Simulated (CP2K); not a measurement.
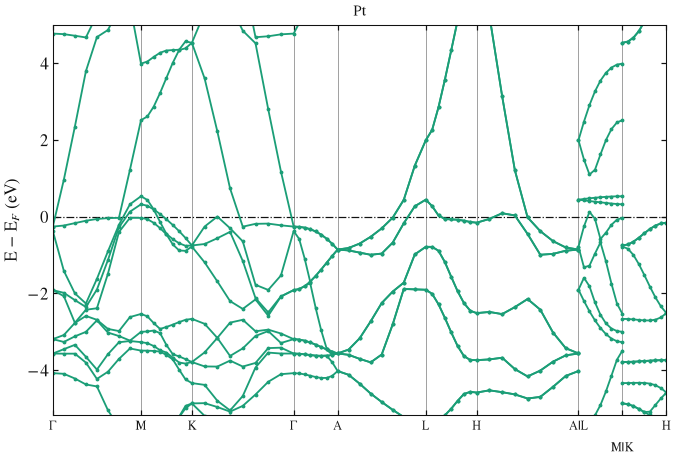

Describe the figure.

Band structure of hcp Pt, space group P6_3/mmc (No. 194), 2 atoms in the cell (a = 2.761 Å, c = 4.792 Å (hexagonal axes)). Computed with CP2K 2026.2: r2SCAN, POTENTIAL_UZH Pt GTH-SCAN-q18; TZVP-MOLOPT-SCAN-GTH basis, no spin polarisation, no spin-orbit coupling, 11×11×6 k mesh, Fermi-Dirac smearing of 0.026 eV. Energies are counted from the Fermi level.

A metal: bands cross the Fermi level along this path. At K the nearest levels lie 0.75 eV below and 4.53 eV above the Fermi level.

The basis of atomic orbitals isn't converged, which shifts gaps and empty levels. Spin-orbit coupling is left out, which matters for Pt. With so many states at the Fermi level a magnetic or distorted state may lie lower. The cell is at −3 GPa in this functional and basis. This isn't the form of Pt at room conditions, which is fcc. Bands are joined in order of energy, so crossings between the computed points show as kinks or gaps.

Time and hardware: the r2SCAN band structure behind this (2 atoms in its input) needed 2.4 min of wall time on one thread of Arm Neoverse V2. Launch command: `OMP_NUM_THREADS=1 cp2k.psmp -i pt_bands.inp -o pt_bands.out`. The host was shared with other jobs, which can slow a run.
